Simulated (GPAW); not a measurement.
## BaS (Fm-3m): refractive index against wavelength

The refractive index of BaS (Fm-3m) below the direct gap (2.30 eV on the mesh) is read from one computed spectrum, n = √(Re ε).

The structure is cubic, space group Fm-3m (No. 225). Conventional cell: a = 6.388 Å, b = 6.388 Å, c = 6.388 Å, α = 90.00°, β = 90.00°, γ = 90.00°. Ba on site a is surrounded by 6 S at 3.19 Å. S on site b is surrounded by 6 Ba at 3.19 Å.

Method: GPAW 26.7.0, PBE, RPA, k-mesh 9×9×9, local fields up to 60 eV, Lorentzian half width 0.15 eV.

Launch of the response step: `OMP_NUM_THREADS=1 python df.py`. The run took 73 s, its band step included, on 1 thread of Arm Neoverse V1 (shared host).

| wavelength (nm) | photon energy E (eV) | n |
| --- | --- | --- |
| 3000 | 0.413 | 2.1235 |
| 2000 | 0.620 | 2.1301 |
| 1550 | 0.800 | ? |
| 1310 | 0.946 | 2.1467 |
| 1064 | 1.165 | 2.1628 |
| 850 | 1.459 | 2.1927 |

In the single-oscillator model n² − 1 = E₀E_d/(E₀² − E²), so 1/(n² − 1) = E₀/E_d − E²/(E₀E_d) is linear in E².

Working, on the rows shown:

| x = E² (eV²) | y = 1/(n² − 1) |
| --- | --- |
| 0.170801 | 0.284961 |
| 0.384302 | 0.282699 |
| 0.895757 | 0.277137 |
| 1.35784 | 0.271909 |
| 2.12762 | 0.26261 |

Means: x̄ = 0.98727, ȳ = 0.27586. Σ(x − x̄)(y − ȳ) = -0.02825, Σ(x − x̄)² = 2.476. Slope = -0.02825 / 2.476 = -0.01141; intercept = ȳ − slope · x̄ = 0.28712. Turned back into n, the line misses the rows shown by at most 0.00085.

Problem. Predict the last column of the withheld row from the fit.

Solution. At x = 0.63984 the line gives y = 0.27983, that is 2.1386. The run gave 2.1382, so the interpolation is off by 0.00041, 0.6 % of the range in the table.

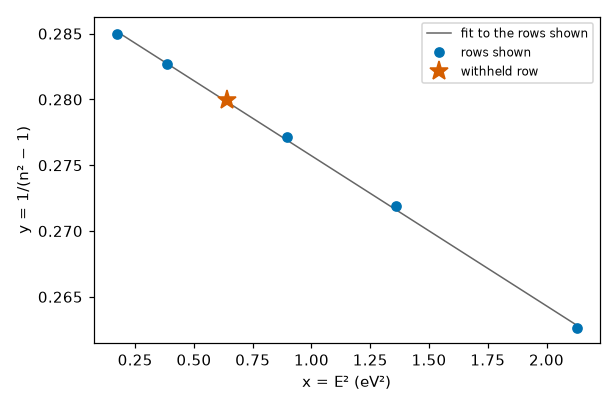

Refitted with all rows, the slope is -0.01142 and the intercept 0.28716. These give E₀ = √(intercept/−slope) = 5.01 eV and E_d = E₀/intercept = 17.5 eV; E₀ is 2.2 times the direct gap. The electronic limit at long wavelengths, without lattice vibrations, is n = √(1 + 1/intercept) = 2.117. Excitons are left out; PBE gaps are as a rule too small. The values come from a sum over the points of one k-mesh and carry its error, which grows as the direct gap shrinks. Spin-orbit coupling is left out.
